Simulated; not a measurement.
# How the atoms sit in Ga₂NiO₄

Ga₂NiO₄ (space group Imma, No. 74), with a = 5.783 Å, b = 5.905 Å and c = 8.250 Å. The picture shows the structure after relaxing cell and atoms with r²SCAN.

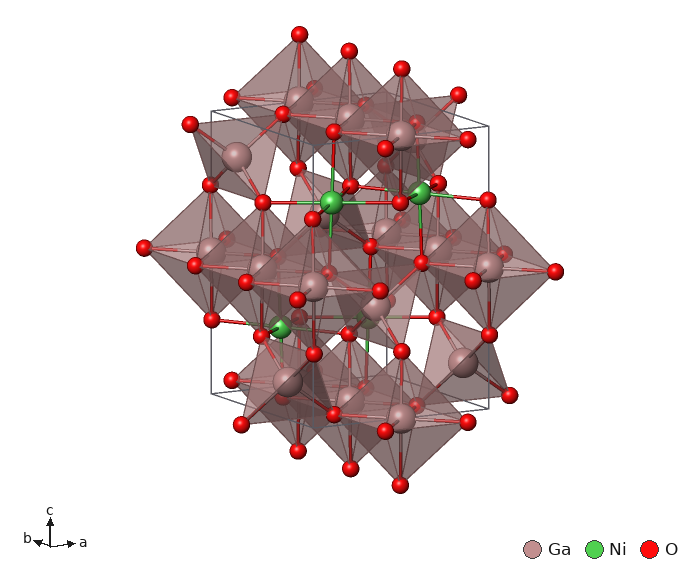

The Ga atoms sit inside the shaded polyhedra. The frame is the conventional cell. Atoms beyond the cell are drawn where they complete the neighbours of those inside.

Of the 8 Ga atoms in the cell, 4 have four O neighbours, 1.86–1.89 Å away, at the corners of a tetrahedron. The other 4 have six O neighbours, 1.96–2.01 Å away, at the corners of an octahedron. Around each Ni lie six O, at the corners of an octahedron, 2.04–2.06 Å away. The NiO₆ octahedra share edges with one another. The bonds link all atoms into one three-dimensional net.

With 4 formula units in a cell of 281.7 Å³ the density is 6.18 g/cm³. The run says nothing on whether this crystal structure is the stable one.

The run (cell relaxation, r2SCAN, spin-polarised, Ga2NiO4, 14 atoms, k-mesh 7×7×7, cutoff 500 eV) took 95 s on 4 threads of Intel Xeon 6975P-C (Granite Rapids), shared host.
